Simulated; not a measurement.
# TaC (Fm-3m) under biaxial strain in the (001) plane, part 2 of 2

Aim: how do the optical modes of TaC (Fm-3m) shift and split under this strain?

DFT LDA, scalar-relativistic, plane waves, PAW; PAW set soft_1.

So far. Step 3 (Tight relaxation): The forces vanish by symmetry and the pressure is 0.000 GPa, within the tolerances set. The cell now holds 10.75 Å³/atom.

The database entry behind the starting cell differs from later determinations by our own check (0.1 to 0.3 % short, probably kX units), so it need not match the best structure at ambient conditions.

### Step 4. Modes at rest

Phonons follow from the second derivative of the energy, found here by linear response.

The modes at rest are the reference of the series.

The input, input.yaml:

```yaml
crystal:
  lattice:
    - [0.0, 2.2068843781, 2.2068843781]
    - [2.2068843781, 0.0, 2.2068843781]
    - [2.2068843781, 2.2068843781, 0.0]
  atoms:
    - { symbol: C, position: [0.5, 0.5, 0.5] }
    - { symbol: Ta, position: [0.0, 0.0, 0.0] }
kpoints:
  mp_grid: { grid: [16, 16, 16] }
hamiltonian:
  xc: lda
  pseudopotentials: { kind: paw, paw: { folder: soft_1 }, xc_functional: pbe }
scf:
  occupations: { method: methfessel_paxton, width: 0.2 }
output:
  eigenvalues: true
phonons:
  method: dfpt
```

Launch:

```
$ dft run input.yaml --threads 4 --pin off --max-ram 10240MiB --backend cpu --events-out ev --progress --plain --runs-dir out
```

Numbers of over 12 decimals in the logs are rounded to 6 here.

The program printed:

```text
[...]
Crystal: 2 atoms, lattice volume = 21.497 Å³
Basis set: ecut = 420 eV, 411 PW (Γ), exchange–correlation on 48×48×48 points (8 copies of the dense FFT grid, shifted against one another)
Bands: 13, of which v1, the nominal top of the filled ones, is band 9 counted from 1 (8 counted from 0)
Symmetry: 48 space group operations
k-points: 349 of 4096 (irreducible under 8 space group operations, time reversal used)
[...]
SCF iter   1: F=—  HF=-9928.647240 eV  |F-HF|=—  |Δ(HF+E_count)|=         —  Δρ=1.09e-1  dr2=3.53e0  ethr=3.10e-3  ⟨swp⟩=5.0  Hψ=49107  notcnv=0
automatic band count: the SCF goes on with 17 bands, as 13 were too few: they end inside the smearing window of the response
[...]
SCF iter   2: F=—  HF=-9928.248220 eV  |F-HF|=—  |Δ(HF+E_count)|=   3.99e-1  S|Δr|=    0.00e0  Δρ=8.08e-2  dr2=1.96e0  ethr=3.10e-3  ⟨swp⟩=1.7  Hψ=9129  notcnv=0  defer=309
[...]
SCF iter   8: F=-9927.733796 eV  HF=-9927.733796 eV  |F-HF|=1.82e-12  |Δ(HF+E_count)|=  5.28e-11  S|Δr|=    0.00e0  Δρ=1.84e-7  dr2=4.66e-12  ethr=1.00e-12  ⟨swp⟩=9.3  Hψ=31680  notcnv=0
SCF 1 converged in 8 iterations: F = -9927.733796 eV  dr2 = 4.66e-12
[...]
DFPT response loops at Γ: preconditioner auto → Kerker (q_TF=auto, 2.624 Å⁻¹) (partly filled bands, converged f_vac=0.000); β = 1.00, the filter's whole step (`scf.mixing.beta` (0.50) is not read by the response loops under this deck's `scf.mixing.preconditioner`; to damp them name `kerker` or `kerker_dos`, under which they read `scf.mixing.beta`, and type it under 1.00, their step now; both keys bind the ground state too); Broyden in place of MSR1
SCF converged after 8 iterations
[...]
Free energy (F): -9927.733796 eV
[...]
Internal energy: -9927.736556 eV  (E = F + TS)
E sigma→0 (E₀):  -9927.734486 eV
Entropy (-TS):   0.002760 eV (1.380 meV/atom)
Fermi energy:    20.123755 eV
[...]
--- Band table (eV; the first three rows and the last of 349) ---
  k-point 0: bands = [... 5 lower, 18.7531, 18.7531, 18.7531, 19.6849, 19.6849, 19.6849, 20.8355, 20.8355, ... 4 higher]
  k-point 1: bands = [... 5 lower, 18.1634, 18.5144, 18.5144, 19.2853, 19.2853, 20.0473, 21.6999, 21.6999, ... 4 higher]
  k-point 2: bands = [... 5 lower, 17.1363, 17.6392, 17.6392, 19.4451, 19.4451, 20.4795, 23.0826, 23.0826, ... 4 higher]
  k-point 348: bands = [... 5 lower, 14.7728, 15.1528, 15.1528, 21.8173, 21.8173, 24.4136, 25.3304, 26.9110, ... 4 higher]
--- Phonons (Γ-DFPT): 2 representative perturbations + reference, on 349 of 4096 k-points (Σ response iterations 6) ---
  k mesh reduced under 8 symmetry operations, with k and −k counted as one. Each operation leaves every solved perturbation unchanged. A smaller set is not used because it would not reduce the number of displacements times k-points to solve
  ASR residual: 1.337e-4 → 0.000e0 eV/Å²; symmetrization residual: 7.180e-7 eV/Å²
  ASR residual per site (eV/Å²): 1.34e-4 6.22e-5
  Γ frequencies (cm⁻¹): 0.00 0.00 0.00 574.30 574.30 574.30
  non-analytic LO–TO correction: not included (Born effective charges unavailable; polar crystals: no LO–TO splitting at Γ)
```

Elapsed: 10 s, on 4 threads of Intel Xeon at 2.70GHz, shared host; peak memory 0.62 GiB; 33 s of CPU time.

This step gave:

```yaml
sum_rule_residual_before_enforcement: 1.34e-4 eV/Å²
point_group: m-3m
highest_optical_mode_at_the_zone_centre_no_lo_to_term: 574.3 cm⁻¹
lowest_optical_zone_centre_mode: 574.3 cm⁻¹
```

Patterns of degenerate modes are one choice out of their space. Modes at Γ, with each element's share of the kinetic energy:

| mode | frequency (cm⁻¹) | symmetry | C % | Ta % |
| --- | --- | --- | --- | --- |
| 1 | 0.0 | acoustic | 6 | 94 |
| 2 | 0.0 | acoustic | 6 | 94 |
| 3 | 0.0 | acoustic | 6 | 94 |
| 4 | 574.3 | T1u | 94 | 6 |
| 5 | 574.3 | T1u | 94 | 6 |
| 6 | 574.3 | T1u | 94 | 6 |

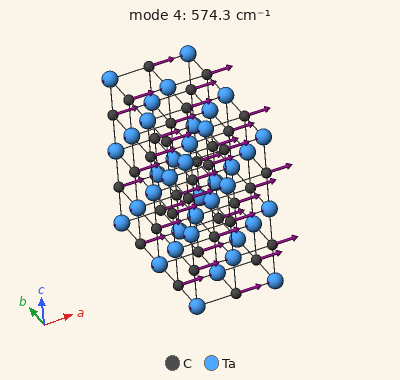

Displacement patterns of mode 4 at Γ; arrows are exaggerated. 1×2×2 conventional cells are drawn. Some periodic images of atoms are drawn too.

Before it was imposed, the acoustic sum rule was missed by 1.3e-4 eV/Å². Small misses are needed for a sound result but don't prove that mesh and cutoff are converged. The lowest optical mode is real, 574 cm⁻¹.

### Step 5. A member of the series: biaxial strain of +4 % in the (001) plane

The cell takes a biaxial strain of +4 % in the (001) plane. The strained lengths are held, while the rest of the cell and the atoms relax.

input.yaml, the sections that differ from step 4:

```yaml
crystal:
  lattice:
    - [0.0, 2.2951597533, 2.1880498728]
    - [2.2951597533, 0.0, 2.1880498728]
    - [2.2951597533, 2.2951597533, 0.0]
  atoms:
    - { symbol: C, position: [0.5, 0.5, 0.5] }
    - { symbol: Ta, position: [0.0, 0.0, 0.0] }
  conventional_axes: [[-1, 1, 1], [1, -1, 1], [1, 1, -1]]
output:
  forces: true
  stress: true
  eigenvalues: true
relax:
  adjacent_minimum: "off"
  f_tol: 0.001
  max_steps: 60
  cell: { stress_tol: 0.01, fix: [a, b, gamma] }
# kpoints, hamiltonian, scf: as in step 4
# phonons: removed
```

The program printed:

```text
[...]
Crystal: 2 atoms, lattice volume = 23.052 Å³
Basis set: ecut = 420 eV, 443 PW (Γ)
Bands: 13, of which v1, the nominal top of the filled ones, is band 9 counted from 1 (8 counted from 0)
Symmetry: 16 space group operations
[...]
k-points: 349 of 4096
[...]
k-point 348: bands = [... 5 lower, 14.3594, 14.6629, 16.8159, 16.8159, 21.2352, 22.5633, 22.5633, 25.4127]
--- Relaxed structure (4 steps of the walk, 4 accepted, 2 SCFs on fresh bases) ---
[...]
cell:  # Å, volume = 22.9674 Å³
    - [0.0, 2.2951597533, 2.180002]
    - [2.2951597533, 0.0, 2.180002]
    - [2.2951597533, 2.2951597533, 0.0]
  atoms:
    - { symbol: C, position: [0.500000, 0.500000, 0.5] }
    - { symbol: Ta, position: [0, 0, 0] }
[key lines of the parts left out:]
SCF converged after 3 iterations
Free energy (F): -9927.561768 eV
Fermi energy:    18.769723 eV
P = ⅓ Tr σ = -18.9080 GPa (-189.080 kbar)
```

Wall time 12 s (4 threads); peak memory 0.46 GiB.

The steps of the relaxation:

| step | energy less that of the first step (eV) | largest force component (eV/Å) | pressure (GPa) | volume (Å³) |
| --- | --- | --- | --- | --- |
| 1 | 0.0000 | 0.0000 | -20.15 | 23.05 |
| 2 | -0.0009 | 0.0000 | -18.74 | 22.96 |
| 3 | -0.0009 | 0.0000 | -18.91 | 22.97 |
| 4* | -0.0008 | 0.0000 | -18.92 | 22.97 |
| 5 | -0.0008 | 0.0000 | -18.91 | 22.97 |
| 6* | -0.0008 | 0.0000 | -18.91 | 22.97 |

Relaxation steps marked * repeat the geometry before them on a plane-wave basis chosen anew for their cell, so energy and pressure can jump there.

Forces are held to the 16 operations that the run works with; a distortion that breaks them can't arise in this run.

| conventional cell, symmetrised | before | after | change |
| --- | --- | --- | --- |
| a (Å) | 3.246 | 3.246 | +0.0 % |
| b (Å) | 3.246 | 3.246 | +0.0 % |
| c (Å) | 4.376 | 4.360 | -0.4 % |
| volume (Å³/atom) | 11.53 | 11.48 | -0.4 % |

Final coordinates:

```xyz
2
Lattice="0.0000 2.2952 2.1800 2.2952 0.0000 2.1800 2.2952 2.2952 0.0000" Properties=species:S:1:pos:R:3 pbc="T T T"
C     2.2952    2.2952    2.1800
Ta    0.0000    0.0000    0.0000
```

This step gave:

* pressure: -18.91 GPa
* volume per atom: 11.48 Å³

The forces vanish by symmetry.

### Step 6. Modes of this member: biaxial strain of +4 % in the (001) plane

The zone-centre modes follow for biaxial strain of +4 % in the (001) plane.

input.yaml, the sections that differ from step 5:

```yaml
crystal:
  lattice:
    - [0.0, 2.2951597533, 2.1800019549]
    - [2.2951597533, 0.0, 2.1800019549]
    - [2.2951597533, 2.2951597533, 0.0]
  atoms:
    - { symbol: C, position: [0.5, 0.5, 0.5] }
    - { symbol: Ta, position: [0.0, 0.0, 0.0] }
output:
  eigenvalues: true
phonons:
  method: dfpt
# kpoints, hamiltonian, scf: as in step 5
# relax: removed
```

The program printed:

```text
zone centre: on kpoints.mp_grid the ground state, and the responses unless they are solved on pairs of k-points, stand on 621 of the mesh's 4096 k-points, reduced under 8 symmetry operations, with k and −k counted as one. Each operation leaves every solved displacement unchanged or reverses it
[...]
Crystal: 2 atoms, lattice volume = 22.967 Å³
Basis set: ecut = 420 eV, 443 PW (Γ), exchange–correlation on 48×48×48 points (8 copies of the dense FFT grid, shifted against one another)
Bands: 13, of which v1, the nominal top of the filled ones, is band 9 counted from 1 (8 counted from 0)
Symmetry: 16 space group operations
k-points: 621 of 4096 (irreducible under 8 space group operations)
[...]
SCF iter   1: F=—  HF=-9928.437661 eV  |F-HF|=—  |Δ(HF+E_count)|=         —  Δρ=1.02e-1  dr2=3.47e0  ethr=3.10e-3  ⟨swp⟩=5.0  Hψ=87379  notcnv=0
[...]
SCF iter   8: F=-9927.561768 eV  HF=-9927.561768 eV  |F-HF|=5.46e-12  |Δ(HF+E_count)|=  2.78e-10  S|Δr|=    0.00e0  Δρ=2.66e-7  dr2=9.48e-12  ethr=1.00e-12  ⟨swp⟩=10.1  Hψ=56610  notcnv=0
SCF 1 converged in 8 iterations: F = -9927.561768 eV  dr2 = 9.48e-12
[...]
SCF converged after 8 iterations
[...]
Free energy (F): -9927.561768 eV
[...]
Internal energy: -9927.561002 eV  (E = F + TS)
E sigma→0 (E₀):  -9927.561577 eV
Entropy (-TS):   -0.000766 eV (-0.383 meV/atom)
Fermi energy:    18.769722 eV
[...]
--- Band table (eV; the first three rows and the last of 621) ---
  k-point 0: bands = [... 5 lower, 17.2829, 17.2829, 17.8420, 18.2193, 18.2193, 18.4882, 19.0135, 19.4923, ... 4 higher]
  k-point 1: bands = [... 5 lower, 16.8378, 17.0265, 17.4000, 17.8449, 18.0695, 18.6683, 19.8554, 20.3174, ... 4 higher]
  k-point 2: bands = [... 5 lower, 15.8696, 16.2205, 16.5269, 18.0113, 18.2082, 19.0490, 21.1187, 21.6268, ... 4 higher]
  k-point 620: bands = [... 5 lower, 14.3594, 14.6629, 16.8159, 16.8159, 21.2352, 22.5633, 22.5633, 25.4127, ... 4 higher]
[...]
ASR residual: 1.734e-4 → 0.000e0 eV/Å²; symmetrization residual: 1.417e-6 eV/Å²
  ASR residual per site (eV/Å²): 1.73e-4 1.17e-4
  Γ frequencies (cm⁻¹): 0.00 0.00 0.00 434.88 434.88 611.00
[...]
```

The job ended after 29 s (4 threads; peak memory 0.86 GiB; 96 s of CPU time).

Numbers from this step:

| Item | Value |
| --- | --- |
| sum-rule residual before enforcement | 1.73e-4 eV/Å² |
| point group | 4/mmm |
| highest optical mode at the zone centre (no LO-TO term) | 611 cm⁻¹ |
| lowest optical zone-centre mode | 434.9 cm⁻¹ |

Patterns of degenerate modes are one choice out of their space. Modes at Γ, with each element's share of the kinetic energy:

| mode | frequency (cm⁻¹) | symmetry | C % | Ta % |
| --- | --- | --- | --- | --- |
| 1 | 0.0 | acoustic | 6 | 94 |
| 2 | 0.0 | acoustic | 6 | 94 |
| 3 | 0.0 | acoustic | 6 | 94 |
| 4 | 434.9 | Eu | 94 | 6 |
| 5 | 434.9 | Eu | 94 | 6 |
| 6 | 611.0 | A2u | 94 | 6 |

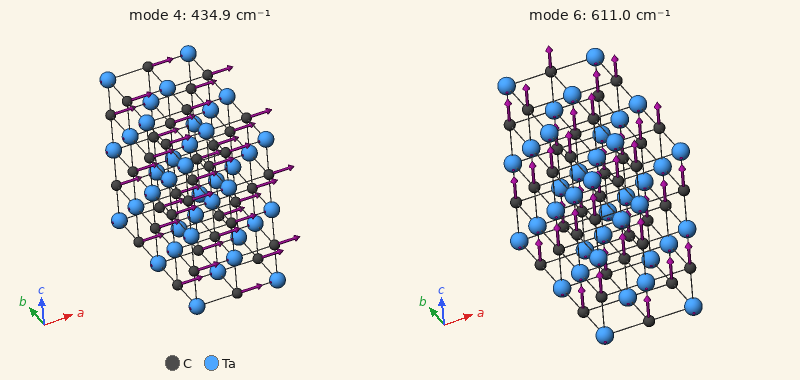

Displacement patterns of modes 4 and 6 at Γ; arrows are exaggerated. 1×2×2 conventional cells are drawn. Some periodic images of atoms are drawn too.

The lowest optical mode is real, 435 cm⁻¹, and the highest lies at 611.0 cm⁻¹.

For the highest optical mode at the zone centre (no LO-TO term), step 4 gave 574 cm⁻¹; this run, with strain 4 %, gives 611 cm⁻¹ (+6 %).

### Step 7. Relaxation of a member: biaxial strain of -4 % in the (001) plane

The cell takes a biaxial strain of -4 % in the (001) plane. The strained lengths are held, while the rest of the cell and the atoms relax.

input.yaml, the sections that differ from step 6:

```yaml
crystal:
  lattice:
    - [0.0, 2.1186090029, 2.2269429216]
    - [2.1186090029, 0.0, 2.2269429216]
    - [2.1186090029, 2.1186090029, 0.0]
  atoms:
    - { symbol: C, position: [0.5, 0.5, 0.5] }
    - { symbol: Ta, position: [0.0, 0.0, 0.0] }
  conventional_axes: [[-1, 1, 1], [1, -1, 1], [1, 1, -1]]
output:
  forces: true
  stress: true
  eigenvalues: true
relax:
  adjacent_minimum: "off"
  f_tol: 0.001
  max_steps: 60
  cell: { stress_tol: 0.01, fix: [a, b, gamma] }
# kpoints, hamiltonian, scf: as in step 6
# phonons: removed
```

The program printed:

```text
[...]
Crystal: 2 atoms, lattice volume = 19.991 Å³
Basis set: ecut = 420 eV, 371 PW (Γ)
Bands: 13, of which v1, the nominal top of the filled ones, is band 9 counted from 1 (8 counted from 0)
Symmetry: 16 space group operations
[...]
k-points: 349 of 4096
[...]
k-point 348: bands = [... 5 lower, 16.6285, 16.7218, 20.2573, 20.2573, 24.6982, 26.3796, 26.3796, 29.2138]
--- Relaxed structure (3 steps of the walk, 3 accepted, 1 SCFs on fresh bases) ---
[...]
cell:  # Å, volume = 20.0774 Å³
    - [0.0, 2.1186090029, 2.236532]
    - [2.1186090029, 0.0, 2.236532]
    - [2.1186090029, 2.1186090029, 0.0]
  atoms:
    - { symbol: C, position: [0.5, 0.5, 0.5] }
    - { symbol: Ta, position: [0, 0, 0] }
[key lines of the parts left out:]
SCF converged after 5 iterations
Free energy (F): -9927.504463 eV
Fermi energy:    21.699318 eV
P = ⅓ Tr σ = 30.8664 GPa (308.664 kbar)
```

The job ended after 8.1 s (4 threads; peak memory 0.45 GiB; 27 s of CPU time).

Relaxation path:

| step | energy less that of the first step (eV) | largest force component (eV/Å) | pressure (GPa) | volume (Å³) |
| --- | --- | --- | --- | --- |
| 1 | 0.0000 | 0.0000 | 32.55 | 19.99 |
| 2 | -0.0007 | 0.0000 | 30.70 | 20.09 |
| 3 | -0.0008 | 0.0000 | 30.86 | 20.08 |
| 4* | -0.0009 | 0.0000 | 30.87 | 20.08 |

Relaxation steps marked * repeat the geometry before them on a plane-wave basis chosen anew for their cell, so energy and pressure can jump there.

The run keeps the 16 symmetry operations that it works with, so distortions that break them were not tested.

| conventional cell, symmetrised | before | after | change |
| --- | --- | --- | --- |
| a (Å) | 2.996 | 2.996 | -0.0 % |
| b (Å) | 2.996 | 2.996 | -0.0 % |
| c (Å) | 4.454 | 4.473 | +0.4 % |
| volume (Å³/atom) | 10.00 | 10.04 | +0.4 % |

Final coordinates:

```xyz
2
Lattice="0.0000 2.1186 2.2365 2.1186 0.0000 2.2365 2.1186 2.1186 0.0000" Properties=species:S:1:pos:R:3 pbc="T T T"
C     2.1186    2.1186    2.2365
Ta    0.0000    0.0000    0.0000
```

Numbers from this step:

```
pressure        : 30.87 GPa
volume per atom : 10.04 Å³
```

The forces vanish by symmetry.

The cell grew by 0.4 % in volume.

### Step 8. Modes of this member: biaxial strain of -4 % in the (001) plane

The zone-centre modes follow for biaxial strain of -4 % in the (001) plane.

input.yaml, the sections that differ from step 7:

```yaml
crystal:
  lattice:
    - [0.0, 2.1186090029, 2.2365317466]
    - [2.1186090029, 0.0, 2.2365317466]
    - [2.1186090029, 2.1186090029, 0.0]
  atoms:
    - { symbol: C, position: [0.5, 0.5, 0.5] }
    - { symbol: Ta, position: [0.0, 0.0, 0.0] }
output:
  eigenvalues: true
phonons:
  method: dfpt
# kpoints, hamiltonian, scf: as in step 7
# relax: removed
```

The program printed:

```text
[...]
Crystal: 2 atoms, lattice volume = 20.077 Å³
Basis set: ecut = 420 eV, 371 PW (Γ), exchange–correlation on 48×48×48 points (8 copies of the dense FFT grid, shifted against one another)
Bands: 13, of which v1, the nominal top of the filled ones, is band 9 counted from 1 (8 counted from 0)
Symmetry: 16 space group operations
k-points: 621 of 4096 (irreducible under 8 space group operations)
[...]
k-point 2: bands = [... 5 lower, 18.4473, 18.7766, 19.1971, 20.8258, 21.0604, 22.0635, 24.3064, 25.3041, ... 4 higher]
  k-point 620: bands = [... 5 lower, 16.6285, 16.7218, 20.2573, 20.2573, 24.6982, 26.3796, 26.3796, 29.2138, ... 4 higher]
[...]
ASR residual: 5.858e-5 → 0.000e0 eV/Å²; symmetrization residual: 1.239e-6 eV/Å²
  ASR residual per site (eV/Å²): 3.29e-5 5.86e-5
  Γ frequencies (cm⁻¹): 0.00 0.00 0.00 494.91 714.61 714.61
[...]
[key lines of the parts left out:]
SCF converged after 8 iterations
Free energy (F): -9927.504463 eV
Fermi energy:    21.699318 eV
```

It took 21 s on 4 threads; peak memory 0.81 GiB; 70 s of CPU time.

This step gave:

| Quantity | Value |
| --- | --- |
| sum-rule residual before enforcement | 5.86e-5 eV/Å² |
| highest optical mode at the zone centre (no LO-TO term) | 714.6 cm⁻¹ |
| lowest optical zone-centre mode | 494.9 cm⁻¹ |

Patterns of degenerate modes are one choice out of their space. Modes at Γ, with each element's share of the kinetic energy:

| mode | frequency (cm⁻¹) | symmetry | C % | Ta % |
| --- | --- | --- | --- | --- |
| 1 | 0.0 | acoustic | 6 | 94 |
| 2 | 0.0 | acoustic | 6 | 94 |
| 3 | 0.0 | acoustic | 6 | 94 |
| 4 | 494.9 | A2u | 94 | 6 |
| 5 | 714.6 | Eu | 94 | 6 |
| 6 | 714.6 | Eu | 94 | 6 |

The lowest optical mode is real, 495 cm⁻¹, and the highest lies at 714.6 cm⁻¹.

For the highest optical mode at the zone centre (no LO-TO term), step 4 gave 574 cm⁻¹; this run, with strain -4 %, gives 715 cm⁻¹ (+24 %).

### Step 9. All members side by side

The members are set side by side, also those not shown above.

Stress is positive in compression; energies are extrapolated to zero smearing, and E0 is that at rest; the edges not held and the atoms are relaxed in each cell; all runs use 16×16×16 k points and Methfessel-Paxton smearing of 0.2 eV. State of the crystal along the series:

| strain (%) | in-plane stress (GPa) | free strain along [001] (%) | E - E0 (meV/atom) |
| --- | --- | --- | --- |
| -4 | 46.3 | 1.343 | 115.1 |
| -3 | 33.16 | 0.9089 | 63.27 |
| -2 | 21.16 | 0.535 | 27.37 |
| -1 | 10.03 | 0.2508 | 6.617 |
| 0 | 1.19e-4 | 0 | 0 |
| 1 | -8.865 | -0.253 | 6.115 |
| 2 | -16.55 | -0.5257 | 23.64 |
| 3 | -22.98 | -0.8534 | 51 |
| 4 | -28.36 | -1.218 | 86.45 |

Optical modes are counted from below at rest and tracked from member to member by their patterns, and modes that stay within 0.3 cm⁻¹ of each other stand once; labels, where given, are those at rest; the edges not held and the atoms are relaxed in each cell; all runs use 16×16×16 k points and Methfessel-Paxton smearing of 0.2 eV. Optical modes along the series:

| strain (%) | optical mode 1 T1u, doublet (cm⁻¹) | optical mode 2 T1u, singlet (cm⁻¹) |
| --- | --- | --- |
| -4 | 714.6 | 494.9 |
| -3 | 680.1 | 519.1 |
| -2 | 645.4 | 540.3 |
| -1 | 610 | 558.9 |
| 0 | 574.3 | 574.3 |
| 1 | 538.5 | 586 |
| 2 | 502.9 | 595.2 |
| 3 | 468.5 | 603.3 |
| 4 | 434.9 | 611 |

Value and slope at zero strain of a cubic (a lower polynomial where under five rows exist) through the rows within 2 % of rest. Slopes at rest:

| mode | frequency (cm⁻¹) | shift per percent of strain (cm⁻¹) | shift per GPa of compressive stress (cm⁻¹) |
| --- | --- | --- | --- |
| optical mode 1 T1u, doublet | 574.3 | -35.78 | 3.78 |
| optical mode 2 T1u, singlet | 574.2 | 13.45 | -1.42 |

### Step 10. Summary of results

```json
{
  "members": "9",
  "highest optical mode at the zone centre (no LO-TO term), at rest": "574.3 cm⁻¹",
  "biaxial modulus in the (001) plane": "946 GPa",
  "optical mode 1 T1u, doublet, shift per percent": "-35.78 cm⁻¹",
  "optical mode 2 T1u, singlet, shift per percent": "13.45 cm⁻¹"
}
```

The stress changes by 9.46 GPa for each percent, a biaxial modulus of 946 GPa in the (001) plane. For each percent the free edge responds with -0.25 %. The strain lowers the symmetry: the level at 574.3 cm⁻¹ splits, into 714.6 and 494.9 cm⁻¹ at -4 %. Within 2 % of rest optical mode 2 T1u, singlet bends away from a straight line, so a single slope holds only near rest. The fastest shift in the table of slopes is -35.8 cm⁻¹ for each percent (optical mode 1 T1u, doublet), or 3.8 cm⁻¹ for each GPa of compressive stress. For small strain, the measured shift of a line that Raman or infrared light can see, divided by its slope, estimates the stress, if the state of stress is of this kind. These are harmonic frequencies at zero temperature: anharmonic shifts, linewidths and thermal expansion are left out. Spin-orbit coupling is left out, which can matter for the heavy elements here. With no gap, or one that is small against the smearing, the frequencies hang on the k mesh and the smearing, most of all near Kohn anomalies. The runs are without spin polarisation, although the cell has an odd electron count. The PAW files were made for PBE; the program adapts parts of them to the functional of the run, but their partial waves stay those of PBE, an approximation that was not tested in this session. Only the zone centre was solved, so an instability at another wavevector cannot show here.

[Logs are printed without paths, hosts, clocks, repeated set-up lines and the standing remarks that a program may print on its own settings, such as how far it seeks lower states.]

[Hosts, paths, dates, database ids (printed as entryN), source tags and the programs' standing remarks are cut or masked in the printed files.]
